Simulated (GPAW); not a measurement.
# Momentum dependence of losses in CaO

Lime (CaO), space group Fm3̄m (No. 225), with a = 4.813 Å. GPAW computed the loss function with PBE in the random-phase approximation, with local fields, on 12 × 12 × 12 k-points and with Lorentzian lines of 0.30 eV full width. Each curve belongs to one momentum that the fast electron hands over, and is widened by a Gaussian of 0.8 eV, much as a spectrometer would do.

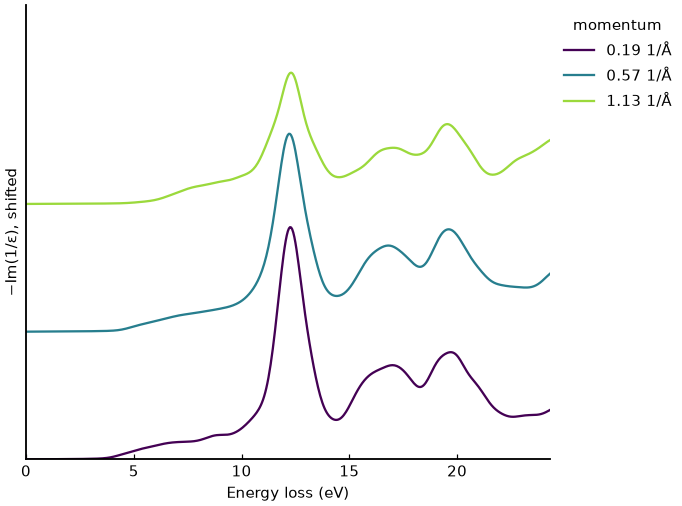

| momentum (1/Å) | highest point (eV) | its height |
| --- | --- | --- |
| 0.19 | 12.2 | 1.63 |
| 0.57 | 12.2 | 1.39 |
| 1.13 | 12.3 | 0.92 |

The highest point hardly moves, staying within 0.1 eV, while its height goes from 1.63 to 0.92. The momentum points along a body diagonal of the cube.

Small ripples in the curves can come from the mesh. PBE's too small a gap and the missing excitons shift and reshape the losses near the onset.

Wall times in the study that this comes from, which may hold more runs than are used here (GPAW, PBE, CaO, 2 atoms, cutoff 500 eV), all on 1 thread of Arm Neoverse V2, shared host:

| run | k-mesh | local-field cutoff | wall time |
| --- | --- | --- | --- |
| SCF | 8×8×8 | – | 4.9 s |
| states at fixed density | 12×12×12 | – | 20 s |
| loss spectrum | 12×12×12 | 60 eV | 17 s |

Each time is that of one step. Some steps read the files of earlier runs, which need not all be listed here.
